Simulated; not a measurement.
Single-point calculation of MgC₁₂ (charge +2)

System: MgC₁₂ (defect cell, 13 atoms in the cell, total charge +2).
Method: DFT LDA, scalar-relativistic, plane waves, PAW, PAW set soft_1, no spin polarisation.

The structure derives from an entry of the Crystallography Open Database. Figures and captions count atoms from 1; the log counts them from 0 in places.

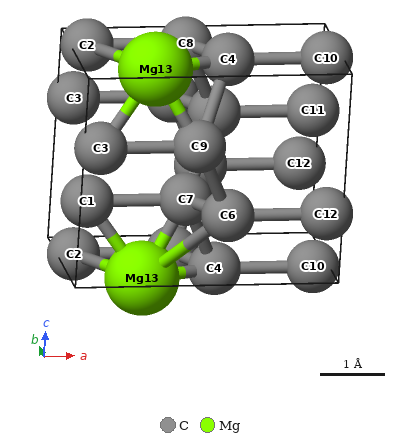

Figure 1. The input geometry (ball-and-stick view of the cell of the calculation, seen at an oblique angle; atoms are numbered from 1 in the order of the input).

### Input
```yaml
crystal:
  lattice:
    - [0.0, 0.0, 4.1358046069]
    - [3.7246012175, 2.1503995155, 0.0]
    - [-3.7246012174, 2.1503995155, 0.0]
  atoms:
    - { symbol: C, position: [0.0628326789, 0.3333333333, 0.3333333333] }
    - { symbol: C, position: [0.0628326789, 0.6666666667, 1.0] }
    - { symbol: C, position: [0.0628326789, 0.0, 0.6666666667] }
    - { symbol: C, position: [0.5628326789, 0.3333333333, 1.0] }
    - { symbol: C, position: [0.5628326789, 0.6666666667, 0.6666666667] }
    - { symbol: C, position: [0.5628326789, 0.0, 0.3333333333] }
    - { symbol: C, position: [0.4371673211, 0.3333333333, 0.3333333333] }
    - { symbol: C, position: [0.4371673211, 0.6666666667, 1.0] }
    - { symbol: C, position: [0.4371673211, 0.0, 0.6666666667] }
    - { symbol: C, position: [0.9371673211, 0.3333333333, 1.0] }
    - { symbol: C, position: [0.9371673211, 0.6666666667, 0.6666666667] }
    - { symbol: C, position: [0.9371673211, 0.0, 0.3333333333] }
    - { symbol: Mg, position: [1.2705006544, 0.1666666667, 0.0] }
total_charge: 2
basis:
  ecutwfc: 420
kpoints:
  mp_grid: { grid: [4, 6, 6] }
hamiltonian:
  xc: lda
  pseudopotentials: { kind: paw, paw: { folder: soft_1 } }
scf:
  occupations: { method: gaussian, width: 0.05 }
output:
  forces: true
  stress: true
  eigenvalues: true
  write_density: true
  write_potential: true
  elf: true
  volumetric_format: npy
```

Hardware: 4 threads of Arm Neoverse V1, 24 GiB of memory available, shared host.

Command:
```bash
dft run input.yaml --threads 4 --pin off --max-ram 8192MiB --backend cpu --events-out ev --progress --plain --runs-dir out
```

### The program's output
```
Warning: [file] the record states the generating functional pbe (its physics header spells it `PBE`), which answers neither for hamiltonian.xc's functional nor for the lda family's — results may be inconsistent (PPs are generated against a specific XC)
Warning: [file] the record states the generating functional pbe (its physics header spells it `PBE`), which answers neither for hamiltonian.xc's functional nor for the lda family's — results may be inconsistent (PPs are generated against a specific XC)
Engine: dft, aarch64-unknown-linux-gnu
Pseudopotentials: kind: paw
Pseudopotential: C, paw, valence charge 4, recommended cutoff 420 eV (normal), [file]
Pseudopotential: Mg, paw, valence charge 10, recommended cutoff 420 eV (normal), [file]
Functional definition: SPW92
  exchange = slater_x
  correlation = pw_c
Crystal: 13 atoms, lattice volume = 66.250 Å³
Basis set: ecut = 420 eV, 1279 PW (Γ)
Bands: 41, of which v1, the nominal top of the filled ones, is band 28 counted from 1 (27 counted from 0)
Symmetry: 2 space group operations
Space group: Cm (ITA 8), of the structure as read, at distance tolerance 4.0e-5 Å
k-points: 47 of 144 (time reversal used)
Non-local potential: C, projectors of the file, l = 0: 2, l = 1: 2, l = 2: 1
Non-local potential: Mg, projectors of the file, l = 0: 3, l = 1: 2, l = 2: 1
PAW form: soft (Blöchl's): semilocal exchange-correlation on the pseudo side does not see the compensation charge
PAW frozen core: C, regenerated for the run's functional, and the local potential with it (the file was generated under x = pbe(κ = 0.804, μ = 0.2195149727645171), c = pbe(β = 0.06672455060314922))
PAW frozen core: Mg, regenerated for the run's functional, and the local potential with it (the file was generated under x = pbe(κ = 0.804, μ = 0.2195149727645171), c = pbe(β = 0.06672455060314922))
PAW one-centre angular grid: C, 110 points (default); XC on 64 Gauss nodes
PAW one-centre angular grid: Mg, 110 points (default); XC on 64 Gauss nodes
Initial density: superposition of atomic densities (chi_scale 0.1, normalization cell, long waves kept (reshape's long-wave potential 0.01 eV rms))
Initial wavefunctions: pseudopotential atomic-orbital guess
Functional: x = slater, c = lda
SCF iter   1: F=—  HF=-4836.709585 eV  |F-HF|=—  |Δ(HF+E_count)|=         —  Δρ=2.04e-1  dr2=3.34e1  ethr=3.10e-3  ⟨swp⟩=6.7  Hψ=9461  notcnv=0  defer=54
preconditioner: auto → Resta (q_TF=auto, 2.653 Å⁻¹)  ε∞=4.4  [insulator: Δε(μ)=3.921 eV  Ē_g=17.043 eV  σ=0.050 eV  W_gap=1.00  n_scr=20 (ndim 8)  ℏωp=31.6 eV  f_vac=0.000  D(μ)=0.00/eV (n_scr^D=0)  ε∞_Penn≈4.4]
SCF iter   2: F=—  HF=-4825.537069 eV  |F-HF|=—  |Δ(HF+E_count)|=    1.12e1  Δρ=9.94e-2  dr2=6.90e0  ethr=3.10e-3  ⟨swp⟩=3.9  Hψ=4463  notcnv=0  defer=300
SCF iter   3: F=—  HF=-4822.780611 eV  |F-HF|=—  |Δ(HF+E_count)|=    2.76e0  Δρ=2.05e-2  dr2=2.50e-1  ethr=3.10e-3  ⟨swp⟩=3.4  Hψ=3895  notcnv=0  defer=302
SCF iter   4: F=—  HF=-4822.711929 eV  |F-HF|=—  |Δ(HF+E_count)|=   6.87e-2  Δρ=5.23e-3  dr2=1.11e-2  ethr=4.46e-4  ⟨swp⟩=2.9  Hψ=3275  notcnv=0  defer=302
SCF iter   5: F=—  HF=-4822.712416 eV  |F-HF|=—  |Δ(HF+E_count)|=   4.87e-4  Δρ=1.25e-3  dr2=6.59e-4  ethr=1.98e-5  ⟨swp⟩=2.0  Hψ=2639  notcnv=0  defer=302
SCF iter   6: F=—  HF=-4822.712472 eV  |F-HF|=—  |Δ(HF+E_count)|=   5.58e-5  Δρ=2.08e-4  dr2=1.64e-5  ethr=1.18e-6  ⟨swp⟩=2.2  Hψ=2717  notcnv=0  defer=302
SCF iter   7: F=—  HF=-4822.712474 eV  |F-HF|=—  |Δ(HF+E_count)|=   1.70e-6  Δρ=5.59e-5  dr2=1.64e-6  ethr=2.93e-8  ⟨swp⟩=2.0  Hψ=3061  notcnv=0  defer=302
SCF iter   8: F=-4822.712473 eV  HF=-4822.712473 eV  |F-HF|=3.91e-8  |Δ(HF+E_count)|=   3.14e-7  Δρ=1.32e-5  dr2=8.22e-8  ethr=1.79e-10  ⟨swp⟩=17.8  Hψ=17291  notcnv=0
SCF 1 converged in 8 iterations: F = -4822.712473 eV  dr2 = 8.22e-8
  greatest PAW one-centre occupation: 1.040 electrons in one spin orbital (limit 2), on the Mg atom at site 12 (counted from 0), in its partial waves of l = 1
SCF converged after 8 iterations
Free energy (F): -4822.712473 eV
Harris-Foulkes:  -4822.712473 eV  (|F-HF|=3.91e-8)
Internal energy: -4822.712473 eV  (E = F + TS)
E sigma→0 (E₀):  -4822.712473 eV
Fermi energy:    17.296904 eV
--- Per-component energies (eV) ---
  E_band       = 17.778784
  E_kinetic    = 1164.676291
  E_local      = -2467.011360  (includes V_loc(G=0)·N_el)
  E_nonlocal   = 491.297676
  E_hartree    = 839.329814
  E_xc         = -590.999100
  E_vxc        = -733.234627  (∫ρ·V_xc dr)
  E_paw        = -1376.804891  (= ΣΔE_a)
  E_vpaw       = -116.611718  (= ΣTr[D̂ρ^β])
  E_aug_tail   = 0.000108  (compensation charges beyond the density's cutoff)
  E_ewald      = -2884.105480
  E_core_change = 0.904469  (= ΣΔE_core)
  E_smearing   = -0.000000  (= −TS)
  E_closure    = 0.000000  (closes the sum)
  E_deformation_potential = 51.651560  (in the stress; not in F)
  Σ components = -4822.712473   (vs F -4822.712473, Δ=0.00e0)
--- Forces (eV/Å), atoms counted from 1 ---
  atom   1  C     -5.65128188    11.74925774    -8.39904533
  atom   2  C     -0.17451499    -0.10075627    -0.39959572
  atom   3  C      7.34951474   -10.76878255    -8.39904533
  atom   4  C      9.90317917     5.71760316    20.75817214
  atom   5  C     -0.49626089    -0.54639432     0.61354676
  atom   6  C     -0.72132180    -0.15657738     0.61354676
  atom   7  C     -8.44138413    17.44409790    10.70544558
  atom   8  C     -0.26897248    -0.15529133     0.28060900
  atom   9  C     10.88633987   -16.03250205    10.70544558
  atom  10  C      5.18157622     2.99158443   -11.34309943
  atom  11  C     -0.33911474    -0.44232214    -0.35442026
  atom  12  C     -0.55261958    -0.07252091    -0.35442026
  atom  13  Mg   -16.67510465    -9.62737616   -14.42694528
  max |Σ_I F_I| component: 1.94e-4 eV/Å
--- Stress (GPa, compression-positive) ---
      110.883352     -66.951510      13.764705
      -66.951510     188.192296       7.947056
       13.764708       7.947058     201.719932
  P = ⅓ Tr σ = 166.9319 GPa (1669.319 kbar)
--- Band table (eV; the first three rows and the last of 47) ---
  k-point 0: bands = ["-60.2419", "-28.3614", "-28.2079", "-27.1851", "-6.0423", "-0.2705", "1.0712", "1.1030", "1.1577", "1.5065", "2.0017", "4.2529", "4.4538", "5.1751", "5.5428", "6.4127", "6.4708", "8.1019", "8.1898", "8.3706", "8.6406", "8.7860", "8.8386", "12.4351", "12.6713", "14.6060", "15.0991", "15.6487", "18.9451", "19.1924", "20.4706", "20.7023", "21.0145", "23.6202", "23.9844", "25.2410", "26.4105", "26.4405", "27.2333", "27.5115", "27.8330"]
  k-point 1: bands = ["-60.2419", "-28.3622", "-28.2078", "-27.1854", "-5.8020", "-0.4933", "-0.0849", "0.2661", "1.3645", "2.1138", "2.7483", "4.1246", "5.0329", "5.2350", "5.5500", "6.0099", "7.1948", "7.2875", "7.6316", "9.0169", "9.2133", "9.5435", "9.9536", "11.6235", "11.9120", "14.3406", "14.4634", "15.2100", "19.4144", "19.9158", "20.7875", "20.9747", "21.2836", "23.7644", "24.0682", "25.3477", "25.4685", "26.1376", "26.6567", "26.7641", "27.1660"]
  k-point 2: bands = ["-60.2419", "-28.3637", "-28.2077", "-27.1858", "-5.0911", "-2.3271", "-0.3888", "0.5015", "0.9906", "2.6908", "2.7903", "4.1227", "4.6707", "5.6389", "5.9646", "6.3360", "6.8857", "8.1990", "8.6075", "9.1540", "9.6190", "10.4907", "10.6320", "11.0479", "11.4048", "12.9316", "13.8000", "14.0394", "20.4124", "21.1393", "21.4658", "21.7597", "21.9428", "22.0923", "23.8059", "24.4267", "25.0154", "25.4257", "25.5010", "26.2767", "26.5441"]
  k-point 46: bands = ["-60.2418", "-28.3623", "-28.2112", "-27.1871", "-2.9254", "-2.5536", "-1.5341", "-1.2510", "-0.2675", "-0.0333", "3.9292", "4.0726", "5.8650", "6.2827", "7.8070", "8.5553", "9.1496", "9.5278", "9.6463", "9.9179", "10.0117", "10.3344", "10.4496", "10.6503", "10.8874", "10.9586", "11.6091", "11.7582", "20.7463", "21.1949", "21.7940", "21.8245", "22.4534", "22.5052", "23.0779", "23.4782", "24.0933", "24.2721", "25.0817", "25.2805", "26.1085"]
```

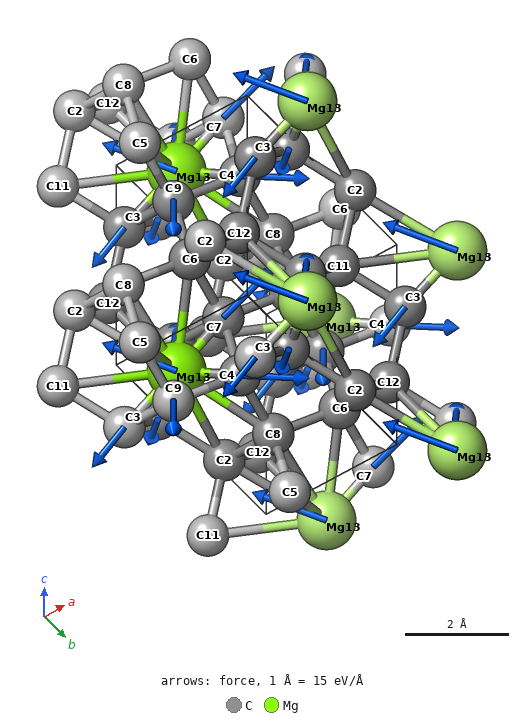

Figure 2. Forces on the atoms as blue arrows (ball-and-stick view of the cell of the calculation, seen at an oblique angle; neighbours outside the cell are drawn fainter; atoms are numbered from 1 in the order of the input); the smallest are left out. The largest act on Mg13 (24.06 eV/Å); C4 (23.70 eV/Å); C7, C9 (22.14 eV/Å); C1, C3 (15.51 eV/Å), among others. The geometry is not a stationary point of this energy.

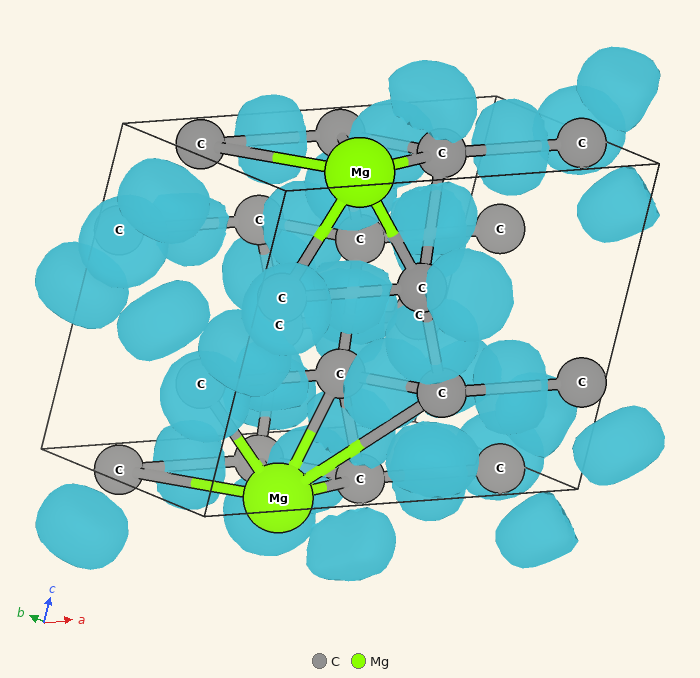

Figure 3. Isosurface of the electron localisation function at 0.75 (cyan), seen slightly off an axis. Only the valence region is drawn (cores and ρ < 0.01 e/Å³ removed). Sticks mark near contacts. The outline is the calculation cell. Profiles from the grid: Mg–C (1.41 Å): the ELF is about 0.35 at the midpoint. C–C (1.52 Å): the ELF peaks at about 0.95 between the atoms, which marks localised, shared-pair bonding. The fields are those of the smooth PAW valence density.

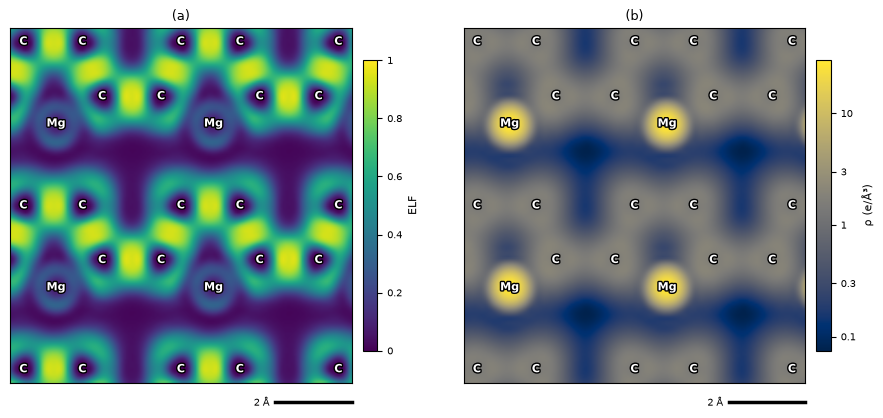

Figure 4. (a) ELF; (b) valence charge density (pseudo) on the (001) plane of the calculation cell. Atoms in the plane: C and Mg. Mg–C (1.41 Å): ρ is about 1.4 e/Å³ halfway; the ELF is about 0.35 at the midpoint. C–C (1.55 Å): ρ at the midpoint is about 1.6 e/Å³; the ELF peaks at about 0.95 between the atoms, which marks a covalent bond. Mg–C (1.55 Å): the density is about 0.99 e/Å³ at the midpoint; the ELF is about 0.30 at the midpoint. Away from the nuclei the density in this plane falls to 0.07 e/Å³ at its lowest.

### Summary

| quantity | value |
| --- | --- |
| outcome | converged |
| electrons treated | 56 |
| free energy | −4822.7125 eV |
| Fermi energy | 17.297 eV |
| gap on the k-point mesh | 3.30 eV |
| pressure | 166.93 GPa |
| largest force (length of the vector) | 24.060 eV/Å |
| wall time | 5.6 s (CPU time 22 s) |
| peak memory | 0.39 GiB |

### Remarks

The program warns: the PAW datasets were made with another functional.
